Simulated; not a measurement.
**Run report: CH₃Cl₃STi (charge +4), single-point calculation**

CH₃Cl₃STi, charge +4, computed with RKS SPW92/aug-pcseg-2.

Some settings of this run were made unusual or wrong on purpose. The geometry comes from this level: PBE0-D4/def2-TZVP.

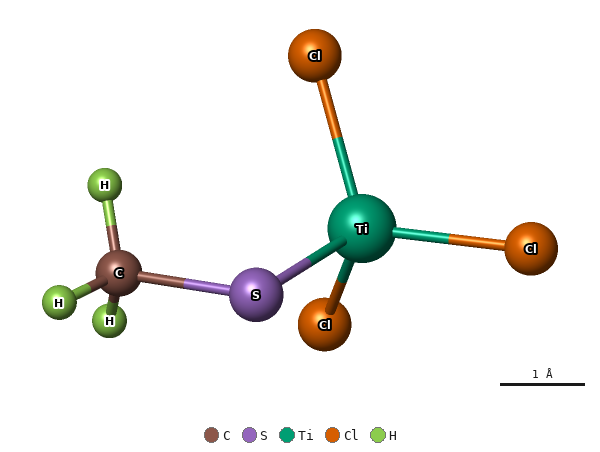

*The structure (ball-and-stick view, seen at a tilt). Sticks mark near contacts.*

The input:
```yaml
crystal:
  periodic: [false, false, false]
  atoms:
    - {symbol: C, position_ang: [0.082486, -1.403722, 0.789636]}
    - {symbol: S, position_ang: [1.293175, -0.472131, -0.199849]}
    - {symbol: Ti, position_ang: [0.055703, 1.294096, -0.778849]}
    - {symbol: Cl, position_ang: [-1.683620, 0.549381, -1.865352]}
    - {symbol: Cl, position_ang: [1.370260, 2.524265, -1.985847]}
    - {symbol: Cl, position_ang: [-0.603776, 2.266391, 1.059732]}
    - {symbol: H, position_ang: [-0.244045, -0.815920, 1.646453]}
    - {symbol: H, position_ang: [-0.772959, -1.686737, 0.177792]}
    - {symbol: H, position_ang: [0.591278, -2.301822, 1.139282]}
basis:
  gaussian: {orbitals: aug-pcseg-2, point_charges: [{charge: -1.00, position_ang: [4.929, 0.246, 0.930]}]}
total_charge: 4
hamiltonian: {xc: {name: SPW92}}
output: {forces: true}
```

Launched with:
```bash
dft run in.yaml --threads 8 --pin off --events-out ev --progress --plain --max-ram 18278MiB
```

What the program printed:
```
Functional definition: SPW92
  name "SPW92"
  cite "Dirac, Proc. Camb. Phil. Soc. 26, 376 (1930) doi:10.1017/S0305004100016108"
  cite "Slater, Phys. Rev. 81, 385 (1951) doi:10.1103/PhysRev.81.385"
  cite "Perdew & Wang, Phys. Rev. B 45, 13244 (1992) doi:10.1103/PhysRevB.45.13244"
  exchange = slater_x
  correlation = pw_c
2163 factors; their error is unknown
mean field evaluation 1: about -72166.1146 eV, gradient 3.3e2 eV
mean field evaluation 2: about -70232.8475 eV, gradient 7.1e2 eV
mean field evaluation 4: about -69911.4813 eV, gradient 8.1e2 eV
mean field evaluation 8: about -72330.4662 eV, gradient 8.2e0 eV
mean field evaluation 16: about -72331.3739 eV, gradient 7.8e-5 eV
mean field evaluation 32: about -72325.0180 eV, gradient 3.3e1 eV
mean field evaluation 64: about -72329.3871 eV, gradient 1.0e1 eV
mean field evaluation 96: about -72329.9143 eV, gradient 1.3e1 eV
mean field -72331.37394495 eV, -2658.1289645109 hartree, gradient 2.2e-5 eV, S^2 0.000000; 8 other end points of the search recorded, 0 dependent functions left out
the calculation of the forces begins
reference -72331.37400643 eV, -2658.1289667700 hartree; 47, 47 occupied and 349, 349 virtual orbitals, 2163 factors
Total energy: -72331.37400643 eV, -2658.1289667700 hartree
Atom 0 at     0.082486    -1.403722     0.789636 Å, force     3.084005     1.412485    -1.802633 eV/Å
Atom 1 at     1.293175    -0.472131    -0.199849 Å, force     0.759517    -3.635756     2.318434 eV/Å
Atom 2 at     0.055703     1.294096    -0.778849 Å, force    -1.327488     2.667631    -0.862854 eV/Å
Atom 3 at    -1.683620     0.549381    -1.865352 Å, force     0.014625     0.155552    -0.294030 eV/Å
Atom 4 at     1.370260     2.524265    -1.985847 Å, force     0.384966     0.385387    -0.241106 eV/Å
Atom 5 at    -0.603776     2.266391     1.059732 Å, force     0.114769     0.298109     0.207143 eV/Å
Atom 6 at    -0.244045    -0.815920     1.646453 Å, force    -0.502394     0.799966     1.434521 eV/Å
Atom 7 at    -0.772959    -1.686737     0.177792 Å, force    -1.247406    -0.574806    -0.856410 eV/Å
Atom 8 at     0.591278    -2.301822     1.139282 Å, force     0.804870    -1.503005     0.704259 eV/Å
Dipole moment:     0.631762    -1.505828     0.883430 e Å
```

Outcome:

```csv
quantity,value
outcome,converged
total energy,−72331.3740 eV
SCF solution under orbital rotations,stable
largest force (length of the vector),4.378 eV/Å
hardware,"8 threads of Arm Neoverse V2, 23 GiB of memory available, shared host"
wall time,17 s (CPU time 1.9 min)
peak memory,1.4 GiB
```

What went wrong:

A setting was made wrong on purpose: charge. The program still converged; that alone doesn't make its numbers results for the intended system.
